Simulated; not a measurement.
**Run report: ScCo, geometry relaxation**

System: ScCo (Pm-3m, 2 atoms in the cell).
Method: DFT LDA, scalar-relativistic, plane waves, PAW, no spin polarisation.

The structure derives from an entry of the Crystallography Open Database. It belongs to a series of runs on one base structure; here: relaxed at 2 GPa.

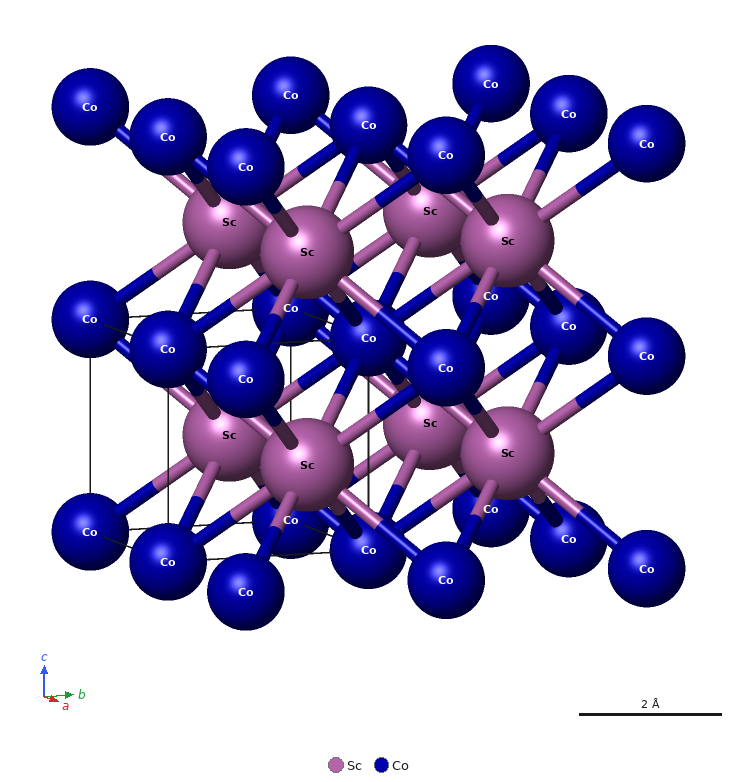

Figure 1. The structure as given in the input (ball-and-stick view of the cell of the calculation, repeated 2 × 2 × 2, seen slightly off an axis). An atom can appear more than once, as a periodic image. Near neighbours in the periodic cell (some may lie outside the picture): Sc has 8 Co at 2.63 Å; Co has 8 Sc at 2.63 Å.

**Summary**

| quantity | value |
| --- | --- |
| outcome | converged |
| space group (tolerance 0.01 Å) | Pm-3m (221) |
| electrons treated | 28 |
| free energy | −7152.6589 eV |
| Fermi energy | 15.593 eV |
| gap on the k-point mesh | none (metallic) |
| pressure | 1.98 GPa |
| final volume | 27.56 Å³ |
| largest force (length of the vector) at the end | under 0.001 eV/Å |
| final cell | a = 3.020 Å, b = 3.020 Å, c = 3.020 Å, α = 90.00°, β = 90.00°, γ = 90.00° |
| hardware | 1 thread of Arm Neoverse V2, 24 GiB of memory available, shared host |
| wall time | 16 s |
| peak memory | 0.36 GiB |

**Remarks**

Results for this metal are sensitive to the k-point mesh. The run has no spin polarisation, so a magnetic state may lie lower.

**Input**
```yaml
crystal:
  lattice:
    - [3.0340249189, 0.0, 0.0]
    - [0.0, 3.0340249189, 0.0]
    - [0.0, 0.0, 3.0340249189]
  atoms:
    - { symbol: Sc, position: [0.5, 0.5, 0.5] }
    - { symbol: Co, position: [0.0, 0.0, 0.0] }
basis:
  ecutwfc: 420
kpoints:
  mp_grid: { grid: [14, 14, 14] }
hamiltonian:
  xc: lda
scf:
  occupations: { method: fermi_dirac, width: 0.15 }
output:
  forces: true
  stress: true
  eigenvalues: true
  write_density: true
  write_potential: true
  elf: true
  volumetric_format: npy
relax:
  adjacent_minimum: "off"
  f_tol: 0.001
  max_steps: 60
  cell: { stress_tol: 0.02, p_target: 2.0 }
```

Launched with:
```bash
dft run input.yaml --threads 1 --pin off --max-ram 3072MiB --backend cpu --events-out ev --progress --plain --runs-dir out
```

**The program's output**
```
band count auto-derived: 19 (N_el = 28.0; filled up to band 14; 18 by the electrons, moments and atoms)
Engine: dft, aarch64-unknown-linux-gnu
Pseudopotentials: kind: paw
Pseudopotential: Sc, paw, valence charge 11, recommended cutoff 420 eV (normal), Sc.paw
Pseudopotential: Co, paw, valence charge 17, recommended cutoff 420 eV (normal), Co.paw
Functional definition: SPW92
  exchange = slater_x
  correlation = pw_c
Crystal: 2 atoms, lattice volume = 27.929 Å³
Basis set: ecut = 420 eV, 515 PW (Γ)
Bands: 19, of which v1, the nominal top of the filled ones, is band 14 counted from 1 (13 counted from 0)
Symmetry: 48 space group operations
Space group: Pm-3m (ITA 221), of the structure as read, at distance tolerance 3.0e-5 Å
k-points: 120 of 2744
Non-local potential: Sc, projectors of the file, l = 0: 3, l = 1: 2, l = 2: 3, l = 3: 1
Non-local potential: Co, projectors of the file, l = 0: 3, l = 1: 2, l = 2: 3, l = 3: 1
PAW form: soft (Blöchl's): semilocal exchange-correlation on the pseudo side does not see the compensation charge
PAW frozen core: Sc, regenerated for the run's functional, and the local potential with it (the file was generated under x = pbe(κ = 0.804, μ = 0.2195149727645171), c = pbe(β = 0.06672455060314922))
PAW frozen core: Co, regenerated for the run's functional, and the local potential with it (the file was generated under x = pbe(κ = 0.804, μ = 0.2195149727645171), c = pbe(β = 0.06672455060314922))
PAW one-centre angular grid: Sc, 590 points (default); XC on 64 Gauss nodes
PAW one-centre angular grid: Co, 590 points (default); XC on 64 Gauss nodes
Initial density: superposition of atomic densities (neutral atoms: chi_scale 0, normalization atom), corrected by the library's trained network
Initial wavefunctions: pseudopotential atomic-orbital guess
Functional: x = slater, c = lda
SCF iter   1: F=—  HF=-7152.664246 eV  |F-HF|=—  |Δ(HF+E_count)|=         —  Δρ=1.54e-2  dr2=3.21e-2  ethr=1.77e-3  ⟨swp⟩=3.7  Hψ=8614  notcnv=0
preconditioner: auto → none  [metal: Δε(μ)=0.042 eV  Ē_g=13.021 eV  σ=0.150 eV  W_gap=0.07  n_scr=6 (ndim 8)  ℏωp=29.8 eV  f_vac=0.000  D(μ)=1.01/eV (n_scr^D=6)  sad-step TF]
SCF iter   2: F=—  HF=-7152.661271 eV  |F-HF|=—  |Δ(HF+E_count)|=   2.98e-3  Δρ=4.12e-3  dr2=1.55e-3  ethr=1.15e-4  ⟨swp⟩=1.0  Hψ=3240  notcnv=0
SCF iter   3: F=—  HF=-7152.661205 eV  |F-HF|=—  |Δ(HF+E_count)|=   6.57e-5  Δρ=9.54e-4  dr2=9.98e-5  ethr=5.52e-6  ⟨swp⟩=2.0  Hψ=3975  notcnv=0
SCF iter   4: F=—  HF=-7152.661206 eV  |F-HF|=—  |Δ(HF+E_count)|=   6.87e-7  Δρ=1.21e-4  dr2=3.15e-6  ethr=3.56e-7  ⟨swp⟩=1.0  Hψ=2280  notcnv=0
iter 5 did not close the SCF: its close was put off for the readings that it lacked (scf_convergence_deferred on its scf_iter line)
SCF iter   5: F=-7152.661206 eV  HF=-7152.661206 eV  |F-HF|=2.50e-8  |Δ(HF+E_count)|=   6.51e-8  Δρ=1.53e-5  dr2=3.20e-8  ethr=1.13e-8  ⟨swp⟩=1.1  Hψ=2288  notcnv=0
SCF iter   6: F=-7152.661206 eV  HF=-7152.661206 eV  |F-HF|=3.05e-10  |Δ(HF+E_count)|=  5.23e-10  Δρ=1.72e-6  dr2=3.77e-10  ethr=1.14e-10  ⟨swp⟩=5.7  Hψ=12052  notcnv=0
SCF 1 converged in 6 iterations: F = -7152.661206 eV  dr2 = 3.77e-10
  greatest PAW one-centre occupation: 1.001 electrons in one spin orbital (limit 2), on the Co atom at site 1 (counted from 0), in its partial waves of l = 1
relax step   1: F+E_penalty+E_count = -7152.66120587 eV  Δ(F+E_penalty+E_count) = +0.000e0 eV  max|allowed force component| = 3.530e-29 eV/Å  Δτ_max = 0.0000 Å  P = -0.004 GPa  Ω = 27.929 Å³  (6 SCF iters, dr2 threshold 1.00e-7 eV, accepted)
Crystal: 2 atoms, lattice volume = 27.533 Å³
Initial density: handed on by an earlier stage of this run
Initial wavefunctions: those handed on with the density
iter 1 solved again at ethr=2.15e-5 eV; its pass at ethr=3.10e-3 eV (dr2=6.03e-3 eV) is discarded
SCF iter   1: F=—  HF=-7152.659233 eV  |F-HF|=—  |Δ(HF+E_count)|=         —  Δρ=5.15e-3  dr2=5.66e-3  ethr=2.15e-5  ⟨swp⟩=1.0  Hψ=11448  notcnv=0
preconditioner: auto → none  [metal: Δε(μ)=0.019 eV  Ē_g=13.067 eV  σ=0.150 eV  W_gap=0.03  n_scr=6 (ndim 8)  ℏωp=30.0 eV  f_vac=0.000  D(μ)=1.00/eV (n_scr^D=6)]
SCF iter   2: F=—  HF=-7152.658926 eV  |F-HF|=—  |Δ(HF+E_count)|=   3.07e-4  Δρ=1.29e-3  dr2=5.01e-4  ethr=2.02e-5  ⟨swp⟩=1.0  Hψ=2280  notcnv=0
SCF iter   3: F=—  HF=-7152.658886 eV  |F-HF|=—  |Δ(HF+E_count)|=   4.00e-5  Δρ=5.28e-4  dr2=7.21e-5  ethr=1.79e-6  ⟨swp⟩=1.0  Hψ=2280  notcnv=0
SCF iter   4: F=—  HF=-7152.658883 eV  |F-HF|=—  |Δ(HF+E_count)|=   3.13e-6  Δρ=7.46e-5  dr2=5.15e-7  ethr=2.57e-7  ⟨swp⟩=1.0  Hψ=2280  notcnv=0
iter 5 did not close the SCF: its close was put off for the readings that it lacked (scf_convergence_deferred on its scf_iter line)
SCF iter   5: F=-7152.658883 eV  HF=-7152.658883 eV  |F-HF|=1.50e-8  |Δ(HF+E_count)|=   1.02e-7  Δρ=1.14e-5  dr2=2.01e-8  ethr=1.84e-9  ⟨swp⟩=2.1  Hψ=2967  notcnv=0
SCF iter   6: F=-7152.658883 eV  HF=-7152.658883 eV  |F-HF|=4.27e-11  |Δ(HF+E_count)|=  4.94e-10  Δρ=9.25e-7  dr2=1.44e-10  ethr=7.17e-11  ⟨swp⟩=5.5  Hψ=11976  notcnv=0
SCF 2 converged in 6 iterations: F = -7152.658883 eV  dr2 = 1.44e-10
relax step   2: F+E_penalty+E_count = -7152.65888300 eV  Δ(F+E_penalty+E_count) = +2.323e-3 eV  max|allowed force component| = 8.710e-30 eV/Å  Δτ_max = 0.0000 Å  P = +2.121 GPa  Ω = 27.533 Å³  energy of the carried Pulay correction = +2.629e-4 eV  (6 SCF iters, dr2 threshold 2.00e-7 eV, accepted)
Crystal: 2 atoms, lattice volume = 27.555 Å³
iter 1 solved again at ethr=5.78e-8 eV; its pass at ethr=3.10e-3 eV (dr2=1.62e-5 eV) is discarded
SCF iter   1: F=—  HF=-7152.659155 eV  |F-HF|=—  |Δ(HF+E_count)|=         —  Δρ=2.89e-4  dr2=1.79e-5  ethr=5.78e-8  ⟨swp⟩=2.0  Hψ=9461  notcnv=0
preconditioner: auto → none  [metal: Δε(μ)=0.014 eV  Ē_g=13.067 eV  σ=0.150 eV  W_gap=0.02  n_scr=6 (ndim 8)  ℏωp=30.0 eV  f_vac=0.000  D(μ)=1.01/eV (n_scr^D=6)]
SCF iter   2: F=—  HF=-7152.659154 eV  |F-HF|=—  |Δ(HF+E_count)|=   9.86e-7  Δρ=7.21e-5  dr2=1.58e-6  ethr=5.78e-8  ⟨swp⟩=1.0  Hψ=2280  notcnv=0
SCF iter   3: F=—  HF=-7152.659154 eV  |F-HF|=—  |Δ(HF+E_count)|=   1.09e-7  Δρ=2.91e-5  dr2=2.20e-7  ethr=5.64e-9  ⟨swp⟩=1.0  Hψ=2280  notcnv=0
iter 4 did not close the SCF: its close was put off for the readings that it lacked (scf_convergence_deferred on its scf_iter line)
SCF iter   4: F=-7152.659154 eV  HF=-7152.659154 eV  |F-HF|=6.09e-10  |Δ(HF+E_count)|=   1.05e-8  Δρ=4.31e-6  dr2=1.69e-9  ethr=7.87e-10  ⟨swp⟩=1.0  Hψ=2283  notcnv=0
iter 5 did not close the SCF: its close was put off for the readings that it lacked (scf_convergence_deferred on its scf_iter line)
SCF iter   5: F=-7152.659154 eV  HF=-7152.659154 eV  |F-HF|=8.00e-11  |Δ(HF+E_count)|=  4.15e-10  Δρ=7.74e-7  dr2=9.40e-11  ethr=6.04e-12  ⟨swp⟩=2.1  Hψ=2974  notcnv=0
SCF iter   6: F=-7152.659154 eV  HF=-7152.659154 eV  |F-HF|=2.73e-12  |Δ(HF+E_count)|=  6.37e-12  Δρ=3.75e-8  dr2=2.16e-13  ethr=1.00e-12  ⟨swp⟩=4.2  Hψ=9699  notcnv=0
SCF 3 converged in 6 iterations: F = -7152.659154 eV  dr2 = 2.16e-13
relax step   3: F+E_penalty+E_count = -7152.65915376 eV  Δ(F+E_penalty+E_count) = -2.708e-4 eV  max|allowed force component| = 2.104e-29 eV/Å  Δτ_max = 0.0000 Å  P = +1.998 GPa  Ω = 27.555 Å³  energy of the carried Pulay correction = +2.481e-4 eV  (6 SCF iters, accepted)
Initial wavefunctions: pseudopotential atomic-orbital guess (no wavefunctions were taken with the density)
iter 1 solved again at ethr=1.10e-8 eV; its pass at ethr=3.10e-3 eV (dr2=3.07e-6 eV) is discarded
SCF iter   1: F=—  HF=-7152.658916 eV  |F-HF|=—  |Δ(HF+E_count)|=         —  Δρ=5.81e-5  dr2=1.89e-7  ethr=1.10e-8  ⟨swp⟩=3.4  Hψ=15962  notcnv=0
preconditioner: auto → none  [metal: Δε(μ)=0.015 eV  Ē_g=13.067 eV  σ=0.150 eV  W_gap=0.02  n_scr=6 (ndim 8)  ℏωp=30.0 eV  f_vac=0.000  D(μ)=1.01/eV (n_scr^D=6)]
SCF iter   2: F=—  HF=-7152.658915 eV  |F-HF|=—  |Δ(HF+E_count)|=   1.34e-7  Δρ=3.72e-5  dr2=1.07e-7  ethr=6.74e-10  ⟨swp⟩=2.0  Hψ=3978  notcnv=0
SCF iter   3: F=—  HF=-7152.658915 eV  |F-HF|=—  |Δ(HF+E_count)|=   1.48e-8  Δρ=1.48e-5  dr2=3.41e-8  ethr=3.83e-10  ⟨swp⟩=2.5  Hψ=3415  notcnv=0
SCF iter   4: F=—  HF=-7152.658915 eV  |F-HF|=—  |Δ(HF+E_count)|=   5.25e-9  Δρ=1.16e-6  dr2=3.63e-10  ethr=1.22e-10  ⟨swp⟩=2.0  Hψ=2916  notcnv=0
SCF iter   5: F=—  HF=-7152.658915 eV  |F-HF|=—  |Δ(HF+E_count)|=  3.27e-11  Δρ=3.26e-7  dr2=2.17e-11  ethr=1.30e-12  ⟨swp⟩=1.1  Hψ=2293  notcnv=0
SCF iter   6: F=-7152.658915 eV  HF=-7152.658915 eV  |F-HF|=1.82e-12  |Δ(HF+E_count)|=    0.00e0  Δρ=5.94e-8  dr2=4.88e-13  ethr=1.00e-12  ⟨swp⟩=5.0  Hψ=8362  notcnv=0
SCF 4 converged in 6 iterations: F = -7152.658915 eV  dr2 = 4.88e-13
relax step   4: F+E_penalty+E_count = -7152.65891539 eV  Δ(F+E_penalty+E_count) = +2.384e-4 eV  max|allowed force component| = 2.183e-29 eV/Å  Δτ_max = 0.0000 Å  P = +1.980 GPa  Ω = 27.555 Å³  stress off target by 1.98e-2 GPa  SCF on the basis re-selected at this cell (its energy is not comparable with the rows above)  (6 SCF iters)
```

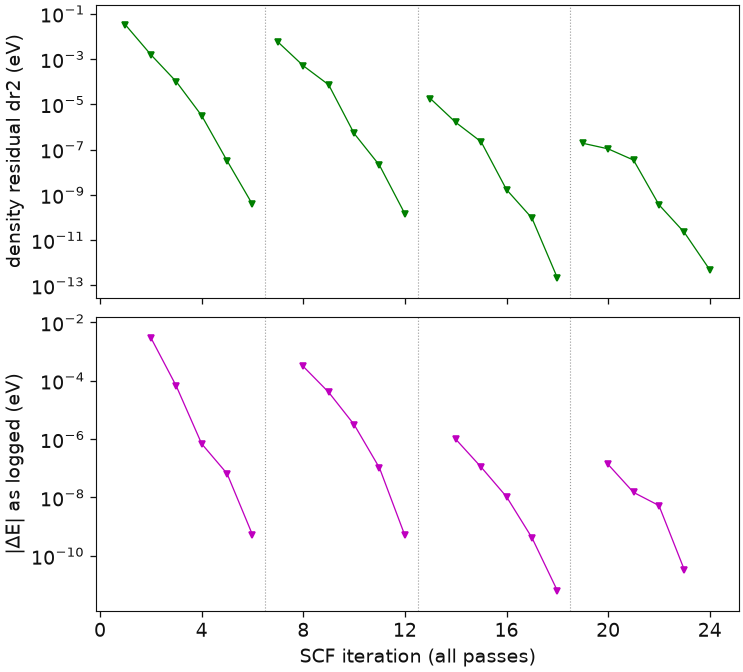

Figure 2. Convergence of the self-consistent field: density residual dr2 and size of the energy change against the SCF iteration. The dotted lines part the SCF passes of the relaxation: geometry steps, rejected trials and re-solves on a re-selected basis. The passes take 6, 6, 6 and 6 iterations.

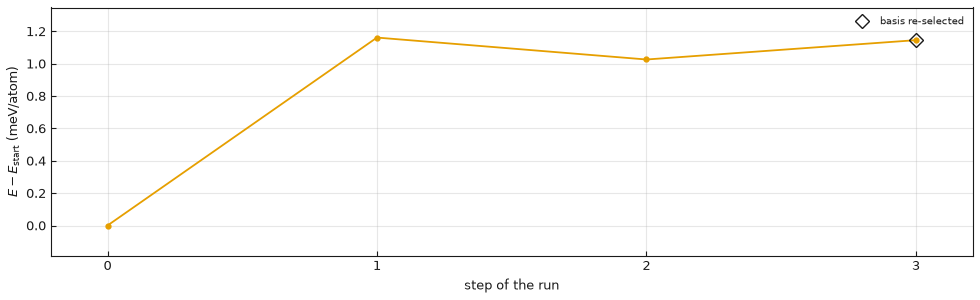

Figure 3. Progress of the relaxation, step by step (the first geometry is step 0 here and step 1 in the log). After 2 geometry steps the energy has risen by 1.0 meV per atom. With the target pressure of 2 GPa, the enthalpy E + pV changes by −1.3 meV per atom. All forces vanish by symmetry, so only the cell relaxes. Pressure: 0.00 GPa at the start and 1.98 GPa at the end. No atom moves by more than 0.005 Å relative to the cell. Cell: a = b = c 3.034 → 3.020 Å (−0.4 %). Volume −1.3 %. Among the contacts that change: Sc1–Co2 2.628 → 2.616 Å. The space group stays Pm-3m (No. 221). A last SCF at the same geometry on a re-selected plane-wave basis shifts the energy by +0.1 meV per atom. (Atoms are counted from 1 in the order of the input.)

```
basis re-selected at this cell: Δ(F+E_penalty+E_count) = +2.384e-4 eV, ΔP = -0.018 GPa vs the last step (what re-selecting the basis moved, of the pressure what is left beyond the Pulay correction that the steps carried, after the strain that the cell walked since its last selection, with what the two solves' SCF thresholds leave and, on support functions, any second-order correction that the steps lacked; it is no measure of the basis error at this ecutwfc). This SCF's stress stands 1.98e-2 GPa from its target on what of the cell is left free (relax.cell.stress_tol is 2.00e-2 GPa) and its largest allowed force component is 2.18e-29 eV/Å (relax.f_tol is 1.00e-3 eV/Å): within both
SCF converged after 6 iterations
Free energy (F): -7152.658915 eV
Harris-Foulkes:  -7152.658915 eV  (|F-HF|=1.82e-12)
Internal energy: -7152.580200 eV  (E = F + TS)
E sigma→0 (E₀):  -7152.619558 eV
Entropy (-TS):   -0.078715 eV (-39.358 meV/atom)
Fermi energy:    15.592991 eV
--- Per-component energies (eV) ---
  E_band       = -376.532984
  E_kinetic    = 725.077931
  E_local      = -3918.449454  (includes V_loc(G=0)·N_el)
  E_nonlocal   = 547.927989
  E_hartree    = 1609.389456
  E_xc         = -263.436803
  E_vxc        = -336.709395  (∫ρ·V_xc dr)
  E_paw        = -2365.933356  (= ΣΔE_a)
  E_vpaw       = -613.159019  (= ΣTr[D̂ρ^β])
  E_aug_tail   = 0.000003  (compensation charges beyond the density's cutoff)
  E_ewald      = -3487.879140
  E_core_change = 0.723173  (= ΣΔE_core)
  E_smearing   = -0.078715  (= −TS)
  E_closure    = -0.000000  (closes the sum)
  Σ components = -7152.658915   (vs F -7152.658915, Δ=0.00e0)
--- Forces (eV/Å), atoms counted from 1 ---
  atom   1  Sc     0.00000000    -0.00000000     0.00000000
  atom   2  Co     0.00000000    -0.00000000    -0.00000000
  max |Σ_I F_I| component: 4.89e-29 eV/Å
--- Stress (GPa, compression-positive) ---
        1.980188      -0.000000      -0.000000
       -0.000000       1.980188       0.000000
       -0.000000       0.000000       1.980188
  P = ⅓ Tr σ = 1.9802 GPa (19.802 kbar)
--- Band table (eV; the first three rows and the last of 120) ---
  k-point 0: bands = ["-78.1065", "-41.8154", "-41.8154", "-41.8154", "-32.4585", "-11.1888", "-11.1888", "-11.1888", "8.7594", "12.3903", "12.3903", "14.6627", "14.6627", "14.6627", "17.5636", "17.5636", "20.4306", "20.4306", "20.4306"]
  k-point 1: bands = ["-78.1065", "-41.8166", "-41.8153", "-41.8153", "-32.4553", "-11.2159", "-11.1869", "-11.1869", "8.8643", "12.4330", "12.4409", "14.6542", "14.6542", "14.6772", "17.5136", "17.5807", "20.2223", "20.2223", "20.4110"]
  k-point 2: bands = ["-78.1063", "-41.8199", "-41.8151", "-41.8151", "-32.4465", "-11.2914", "-11.1816", "-11.1816", "9.1720", "12.5578", "12.5803", "14.6314", "14.6314", "14.7181", "17.3675", "17.6071", "19.7298", "19.7298", "20.3557"]
  k-point 119: bands = ["-78.1026", "-41.8329", "-41.8329", "-41.8329", "-32.2886", "-11.5673", "-11.5673", "-11.5673", "13.8188", "13.8188", "13.8188", "14.3807", "14.3807", "14.3807", "15.3379", "15.3379", "21.1574", "21.1574", "22.2456"]
--- Relaxed structure (3 steps of the walk, 3 accepted, 1 SCFs on fresh bases) ---
  F+E_penalty+E_count = -7152.65891539 eV   max|allowed force component| = 2.183e-29 eV/Å   (the final SCF, on the basis selected at the relaxed cell)
  cell:  # Å, volume = 27.5554 Å³
    - [3.020430337492383, -6.520075332560954e-35, -2.246918268451775e-34]
    - [-6.520075332560954e-35, 3.020430337492383, 0.0]
    - [-2.246918268451775e-34, 0.0, 3.020430337492383]
  atoms:
    - { symbol: Sc, position: [0.49999999999999994, 0.49999999999999994, 0.49999999999999994] }
    - { symbol: Co, position: [8.265328561329936e-37, 6.612262848896764e-37, -3.3061314244694302e-37] }
```

**Trajectory as extended XYZ (Å, eV, eV/Å), 4 frames, from step=1 to step=4**
```
2
Lattice="3.0340 0.0000 0.0000 0.0000 3.0340 0.0000 0.0000 0.0000 3.0340" Properties=species:S:1:pos:R:3:forces:R:3 step=1 energy=-7152.66121 pressure_GPa=-0.00
Sc    1.5170    1.5170    1.5170    0.0000   0.0000   0.0000
Co    0.0000    0.0000    0.0000    0.0000   0.0000   0.0000
2
Lattice="3.0196 0.0000 0.0000 0.0000 3.0196 0.0000 0.0000 0.0000 3.0196" Properties=species:S:1:pos:R:3:forces:R:3 step=2 energy=-7152.65888 pressure_GPa=2.12
Sc    1.5098    1.5098    1.5098    0.0000   0.0000   0.0000
Co    0.0000    0.0000    0.0000    0.0000   0.0000   0.0000
2
Lattice="3.0204 0.0000 0.0000 0.0000 3.0204 0.0000 0.0000 0.0000 3.0204" Properties=species:S:1:pos:R:3:forces:R:3 step=3 energy=-7152.65915 pressure_GPa=2.00
Sc    1.5102    1.5102    1.5102    0.0000   0.0000   0.0000
Co    0.0000    0.0000    0.0000    0.0000   0.0000   0.0000
2
Lattice="3.0204 0.0000 0.0000 0.0000 3.0204 0.0000 0.0000 0.0000 3.0204" Properties=species:S:1:pos:R:3:forces:R:3 step=4 energy=-7152.65891 pressure_GPa=1.98
Sc    1.5102    1.5102    1.5102    0.0000   0.0000   0.0000
Co    0.0000    0.0000    0.0000    0.0000   0.0000   0.0000
```

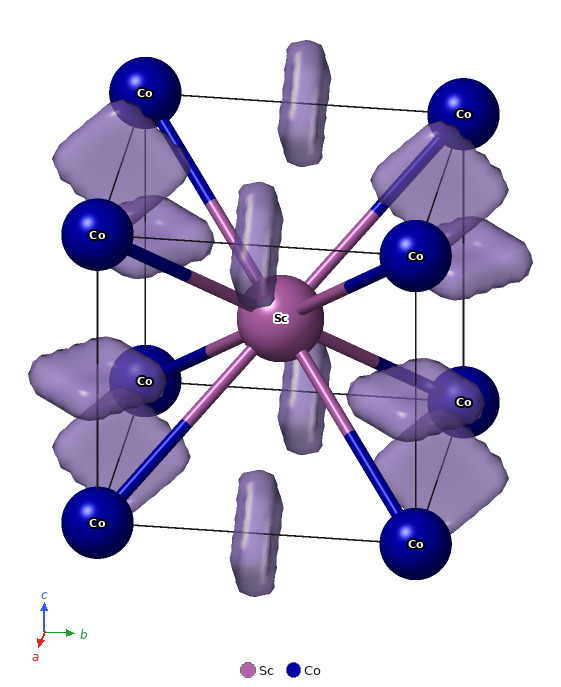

Figure 4. Isosurface of the electron localisation function at 0.45 (purple), seen at an oblique angle. Core shells and regions of very low density are left out. Sticks mark near contacts. The outline is the cell set on symmetry axes. Along the contacts the grid gives the following. Sc–Co (2.62 Å): the ELF is about 0.20 at the midpoint; no localised pair between them. The fields are those of the smooth PAW valence density.

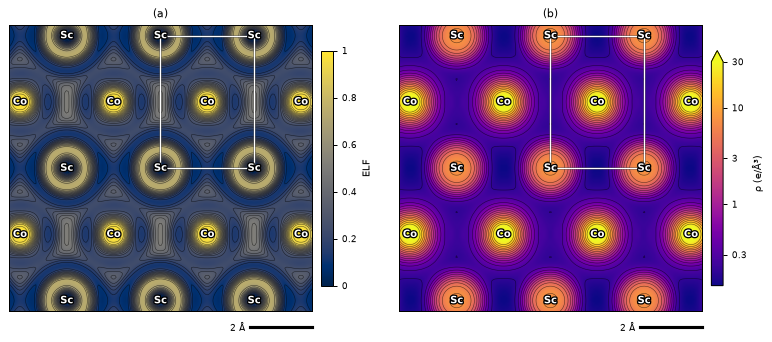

Figure 5. (a) electron localisation function; (b) valence electron density on the (101̄) plane of the conventional cell. The section cuts through Sc and Co sites. Sc–Co (2.62 Å): the density is about 0.26 e/Å³ at the midpoint; the ELF is about 0.20 at the midpoint; no localised pair between them. Away from the nuclei the density in this plane falls to 0.14 e/Å³ at its lowest. The strong features right at Sc and Co lie inside the PAW spheres (semicore, d or f shells) and say nothing about bonding.
